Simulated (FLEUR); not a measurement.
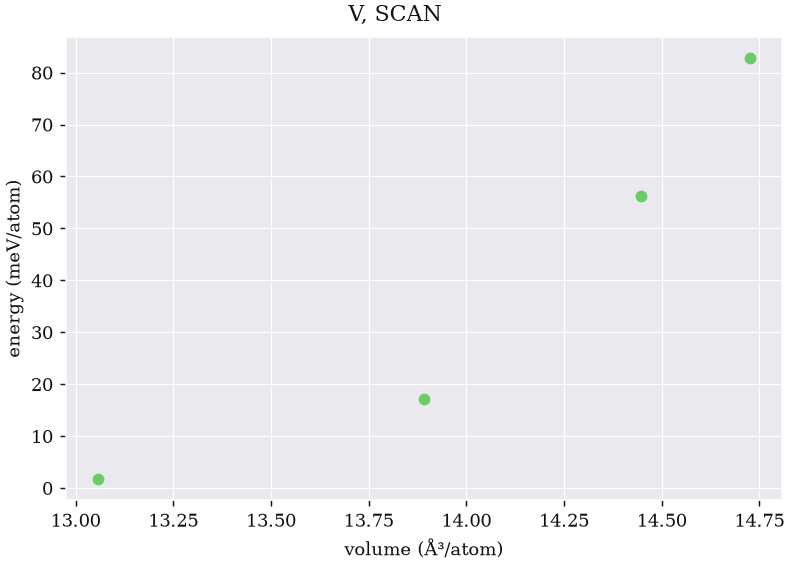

Plotted: energy against volume for V, space group Im-3m (No. 229).

Cell as given: a = 2.623 Å, b = 2.623 Å, c = 2.623 Å, α = 109.47°, β = 109.47°, γ = 109.47°; 1 atom.

Method: all-electron LAPW DFT, collinear spins; energies at scaled volumes of the given cell, shape and fractions fixed, counted from the fit's minimum, third-order Birch-Murnaghan fit (FLEUR MaX-R8.1 (later development tree)). Level: SCAN, collinear spin.

- k mesh: 12×12×12
- occupations: Fermi–Dirac
- smearing width: 0.05 eV
- potentials: all electron
- program settings: basis FLAPW, kmax 4.36 1/bohr

The point at volume 13.34 Å³/atom is left out of the plot. What does the calculation give there?

| volume (Å³/atom) | energy (meV/atom) |
| --- | --- |
| 13.34 | 0.35 |
